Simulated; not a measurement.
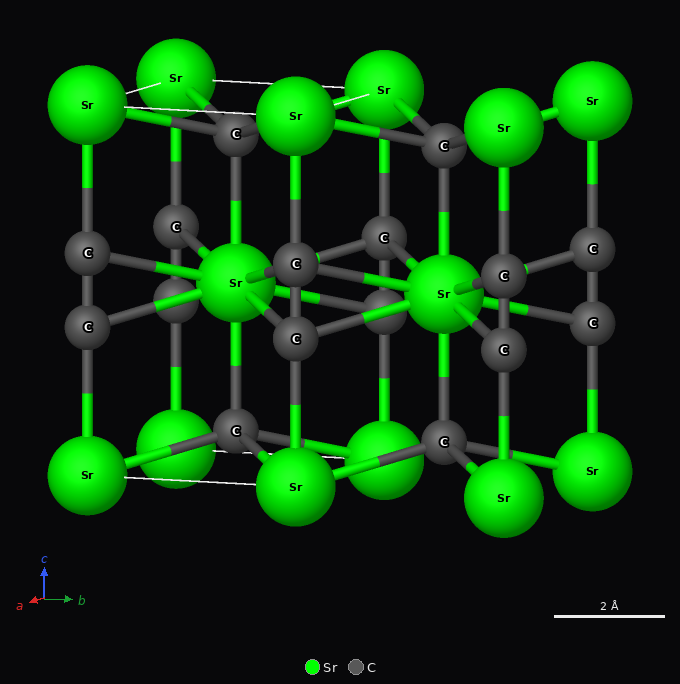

**Figure 1.** The structure (ball-and-stick view of the cell 2 times as large as that of the calculation, set on its symmetry axes, repeated 1 × 2 × 1, seen slightly off an axis).

# Single-point calculation, with input and output: SrC$_{2}$

SrC$_{2}$ (3 atoms in the cell), computed with DFT PBE, scalar-relativistic, plane waves, PAW, no spin polarisation.

The structure derives from an entry of the Crystallography Open Database. Figures and captions count atoms from 1; the log counts them from 0 in places.

Input file
```yaml
crystal:
  lattice:
    - [-2.0617207236, 2.0617207236, 3.402673854]
    - [2.0617207236, -2.0617207236, 3.402673854]
    - [2.0617207236, 2.0617207236, -3.402673854]
  atoms:
    - { symbol: Sr, position: [0.0, 0.0, 0.0] }
    - { symbol: C, position: [0.3999585111, 0.3999585111, 0.0] }
    - { symbol: C, position: [0.6000414889, 0.6000414889, 0.0] }
basis:
  ecutwfc: 520.0
kpoints:
  mp_grid: { grid: [10, 10, 10] }
hamiltonian:
  xc: pbe
scf:
  occupations: { method: gaussian, width: 0.05 }
output:
  forces: true
  stress: true
  eigenvalues: true
```

Command:
```bash
dft run input.yaml --threads 1 --pin off --max-ram 2048MiB --backend cpu --events-out ev --progress --plain --runs-dir out
```

The program's output
```
Engine: dft, aarch64-unknown-linux-gnu
Pseudopotentials: kind: paw
Pseudopotential: Sr, paw, valence charge 10, recommended cutoff 420 eV (normal), Sr.paw
Pseudopotential: C, paw, valence charge 4, recommended cutoff 420 eV (normal), C.paw
Functional definition: PBE
  parameter kappa = 0.804
  parameter beta = 0.06672455060314922
  exchange = pbe_x(kappa = kappa, mu = beta*pi^2/3)
  correlation = pbe_c(beta = beta)
Crystal: 3 atoms, lattice volume = 57.855 Å³
Basis set: ecut = 520 eV, 1581 PW (Γ), exchange–correlation on 72×72×72 points (8 copies of the dense FFT grid, shifted against one another)
Bands: 13, of which v1, the nominal top of the filled ones, is band 9 counted from 1 (8 counted from 0)
Symmetry: 16 space group operations
Space group: I4/mmm (ITA 139), of the structure as read, at distance tolerance 3.9e-5 Å
k-points: 102 of 1000
Non-local potential: Sr, projectors of the file, l = 0: 3, l = 1: 2, l = 2: 2
Non-local potential: C, projectors of the file, l = 0: 2, l = 1: 2, l = 2: 1
PAW form: soft (Blöchl's): semilocal exchange-correlation on the pseudo side does not see the compensation charge
PAW one-centre angular grid: Sr, 110 points (default); XC on 64 Gauss nodes
PAW one-centre angular grid: C, 110 points (default); XC on 64 Gauss nodes
Initial density: superposition of atomic densities (neutral atoms: chi_scale 0, normalization atom), corrected by the library's trained network
Initial wavefunctions: pseudopotential atomic-orbital guess
Functional: x = pbe(κ = 0.804, μ = 0.2195149727645171), c = pbe(β = 0.06672455060314922)
SCF iter   1: F=—  HF=-4045.733002 eV  |F-HF|=—  |Δ(HF+E_count)|=         —  Δρ=2.64e-3  dr2=4.62e-3  ethr=1.77e-3  ⟨swp⟩=7.4  Hψ=9617  notcnv=0
preconditioner: auto → none  [insulator: Δε(μ)=1.365 eV  Ē_g=13.467 eV  σ=0.050 eV  W_gap=1.00  n_scr=14 (ndim 8)  ℏωp=19.5 eV  f_vac=0.000  D(μ)=0.00/eV (n_scr^D=0)  ε∞_Penn≈3.1]
SCF iter   2: F=—  HF=-4045.735216 eV  |F-HF|=—  |Δ(HF+E_count)|=   2.21e-3  Δρ=1.08e-3  dr2=4.94e-4  ethr=2.57e-5  ⟨swp⟩=2.4  Hψ=3055  notcnv=0
SCF iter   3: F=—  HF=-4045.735473 eV  |F-HF|=—  |Δ(HF+E_count)|=   2.57e-4  Δρ=5.59e-4  dr2=6.77e-5  ethr=2.75e-6  ⟨swp⟩=2.0  Hψ=1730  notcnv=0
SCF iter   4: F=—  HF=-4045.735685 eV  |F-HF|=—  |Δ(HF+E_count)|=   2.12e-4  Δρ=5.82e-5  dr2=3.57e-6  ethr=3.76e-7  ⟨swp⟩=2.9  Hψ=2208  notcnv=0
SCF iter   5: F=—  HF=-4045.735684 eV  |F-HF|=—  |Δ(HF+E_count)|=   6.64e-7  Δρ=1.99e-5  dr2=3.68e-7  ethr=1.98e-8  ⟨swp⟩=2.5  Hψ=2009  notcnv=0
SCF iter   6: F=-4045.735684 eV  HF=-4045.735684 eV  |F-HF|=4.47e-9  |Δ(HF+E_count)|=   9.93e-9  Δρ=3.72e-6  dr2=1.15e-8  ethr=5.56e-10  ⟨swp⟩=7.9  Hψ=7349  notcnv=0
SCF 1 converged in 6 iterations: F = -4045.735684 eV  dr2 = 1.15e-8
  greatest PAW one-centre occupation: 0.987 electrons in one spin orbital (limit 2), on the Sr atom at site 0 (counted from 0), in its partial waves of l = 0
SCF converged after 6 iterations
Free energy (F): -4045.735684 eV
Harris-Foulkes:  -4045.735684 eV  (|F-HF|=4.47e-9)
Internal energy: -4045.735684 eV  (E = F + TS)
E sigma→0 (E₀):  -4045.735684 eV
Fermi energy:    5.356421 eV
--- Per-component energies (eV) ---
  E_band       = -110.592562
  E_kinetic    = 412.547404
  E_local      = -886.671448  (includes V_loc(G=0)·N_el)
  E_nonlocal   = 257.278815
  E_hartree    = 217.902161
  E_xc         = -266.831616
  E_vxc        = -277.387746  (∫ρ·V_xc dr)
  E_paw        = -2891.641171  (= ΣΔE_a)
  E_vpaw       = -52.164036  (= ΣTr[D̂ρ^β])
  E_aug_tail   = 0.000006  (compensation charges beyond the density's cutoff)
  E_ewald      = -888.319835
  E_smearing   = -0.000000  (= −TS)
  E_closure    = -0.000000  (closes the sum)
  Σ components = -4045.735684   (vs F -4045.735684, Δ=0.00e0)
--- Forces (eV/Å), atoms counted from 1 ---
  atom   1  Sr     0.00000000     0.00000000    -0.00000000
  atom   2  C     -0.00000000    -0.00000000     5.70760279
  atom   3  C      0.00000000     0.00000000    -5.70760279
  max |Σ_I F_I| component: 2.78e-17 eV/Å
--- Stress (GPa, compression-positive) ---
        0.444209       0.000000       0.000000
        0.000000       0.444209      -0.000000
        0.000000       0.000000     -18.976383
  P = ⅓ Tr σ = -6.0293 GPa (-60.293 kbar)
--- Band table (eV; the first three rows and the last of 102) ---
  k-point 0: bands = ["-28.4769", "-10.4681", "-10.4681", "-10.3775", "-7.1740", "1.8493", "2.5890", "4.1940", "4.1940", "7.7537", "7.7537", "9.3663", "9.9150"]
  k-point 1: bands = ["-28.4747", "-10.5159", "-10.4814", "-10.3837", "-7.0888", "1.7784", "2.5737", "3.9522", "4.1304", "7.5211", "8.0963", "9.7162", "10.2879"]
  k-point 2: bands = ["-28.4687", "-10.6097", "-10.5161", "-10.4004", "-6.9336", "1.6299", "2.5002", "3.6973", "4.0049", "7.0085", "8.9955", "10.6458", "10.8696"]
  k-point 101: bands = ["-28.4647", "-10.5959", "-10.5170", "-10.5170", "-6.9856", "0.6032", "3.7472", "3.7472", "4.6308", "8.1199", "10.6135", "10.8208", "10.8208"]
```

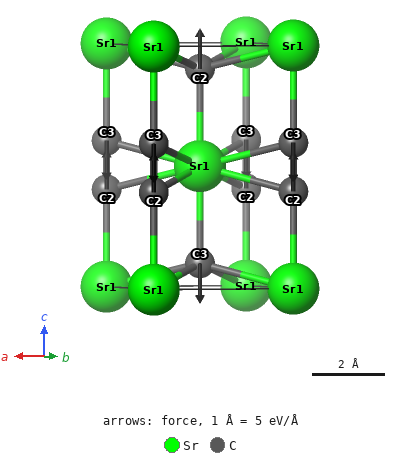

**Figure 2.** Forces on the atoms as black arrows (ball-and-stick view of the cell 2 times as large as that of the calculation, set on its symmetry axes, seen at an oblique angle; atoms are numbered from 1 in the order of the input). The largest act on C2, C3 (5.71 eV/Å). The geometry is not a stationary point of this energy.

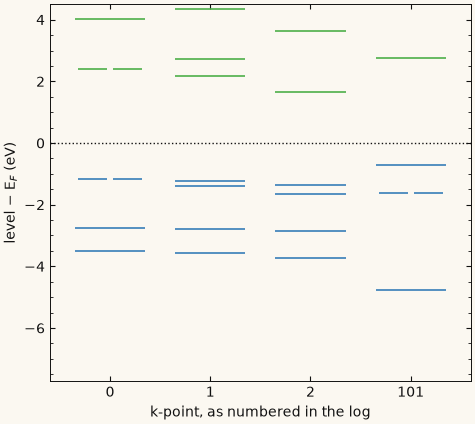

**Figure 3.** Kohn–Sham levels near the Fermi level (dotted) at the few k-points that the log prints; levels within 0.02 eV of each other stand side by side. Among these points the highest filled and lowest empty levels are 2.38 eV apart; the gap on the full mesh, 1.33 eV, has an edge at a point that isn't printed.

Key numbers

| quantity | value |
| --- | --- |
| outcome | converged |
| space group (tolerance 0.01 Å) | I4/mmm (139) |
| electrons treated | 18 |
| free energy | −4045.7357 eV |
| Fermi energy | 5.356 eV |
| gap on the k-point mesh | 1.33 eV |
| pressure | −6.03 GPa |
| largest force (length of the vector) | 5.708 eV/Å |
| hardware | 1 thread of Arm Neoverse V2, 24 GiB of memory available, shared host |
| wall time | 5.1 s |
| peak memory | 0.38 GiB |
